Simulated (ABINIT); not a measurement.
# Band structure of TiO₂

Anatase (TiO₂) in the tetragonal space group I4₁/amd; a = 3.784 Å and c = 9.515 Å. These bands were calculated in ABINIT with the PBE functional (a plane-wave cutoff of 1034 eV). Dots are the computed points. Zero is the top of the valence band.

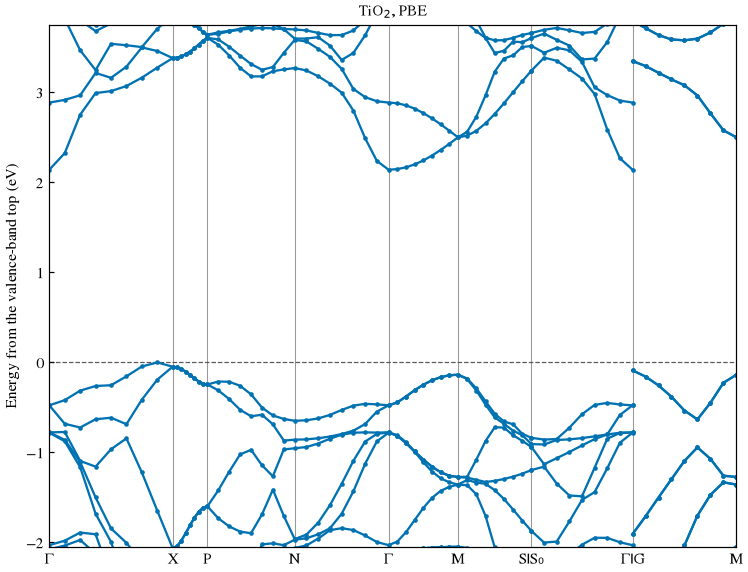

Along this path the valence-band top lies between X and Γ (about 13 % of the way from X) and the conduction-band bottom at Γ. That makes an indirect gap of 2.14 eV. Vertical transitions start at 2.49 eV, between Γ and M (about 50 % of the way from Γ). Gaps from PBE tend to fall short of measured ones, often by a third or more.

| point | highest filled (eV) | lowest empty (eV) | difference (eV) |
| --- | --- | --- | --- |
| Γ | −0.48 | 2.14 | 2.62 |
| X | −0.05 | 3.38 | 3.43 |
| P | −0.24 | 3.61 | 3.85 |
| N | −0.65 | 3.27 | 3.92 |
| M | −0.14 | 2.50 | 2.64 |
| S | −0.84 | 3.24 | 4.08 |
| S₀ | −0.84 | 3.24 | 4.08 |
| G | −0.09 | 3.35 | 3.44 |

Wall times in the study that this comes from, which may hold more runs than are used here (ABINIT, PBE, TiO2, 6 atoms, cutoff 38 Ha), all on 4 MPI ranks of Arm Neoverse V1, shared host:

| run | k-mesh | wall time |
| --- | --- | --- |
| SCF | 8×8×8 | 4 min |
| bands | – | 3 min |

Each time is that of one step. Some steps read the files of earlier runs, which need not all be listed here.
